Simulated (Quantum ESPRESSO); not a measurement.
# Match the bands to the compounds

AgCl and AgBr in one structure type (Fm3̄m), both from a PBE calculation with spin–orbit coupling by Quantum ESPRESSO. They differ in one element alone, Cl and Br, which stand in one column of the periodic table. Each panel has its zero at its own valence-band top.

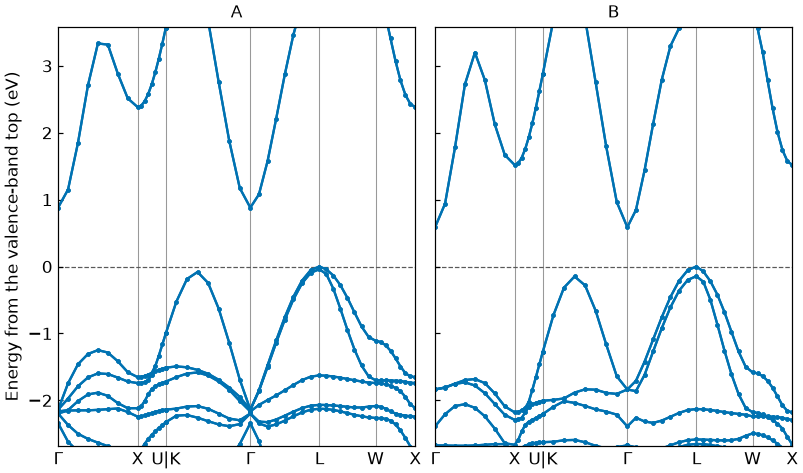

**Which panel shows which compound? The gap falls down the column in these runs.**

A is AgCl and B is AgBr.

```
compound  a (Å)  gap on the path (eV)      kind  valence top  conduction bottom
    AgCl   5.60                  0.88  indirect            L                  Γ
    AgBr   5.74                  0.59  indirect            L                  Γ
```

Both gaps are indirect on this path. Spin–orbit coupling is included.

Wall times in the study that this comes from, which may hold more runs than are used here (Quantum ESPRESSO's pw.x, PBE, spin-orbit, 2 atoms, cutoff 74 Ry), on shared hosts:

| run | formula | k-mesh | hardware | wall time |
| --- | --- | --- | --- | --- |
| SCF | AgCl | 6×6×6 | 8 MPI ranks of Arm Neoverse V1 | 13 s |
| bands at fixed density | AgCl | – | 8 MPI ranks of Arm Neoverse V1 | 14 s |
| SCF | AgBr | 6×6×6 | 4 MPI ranks of Arm Neoverse V1 | 20 s |
| bands at fixed density | AgBr | – | 4 MPI ranks of Arm Neoverse V1 | 22 s |

Each time is that of one step. Some steps read the files of earlier runs, which need not all be listed here.

[This study's Quantum ESPRESSO runs used version 7.5.]
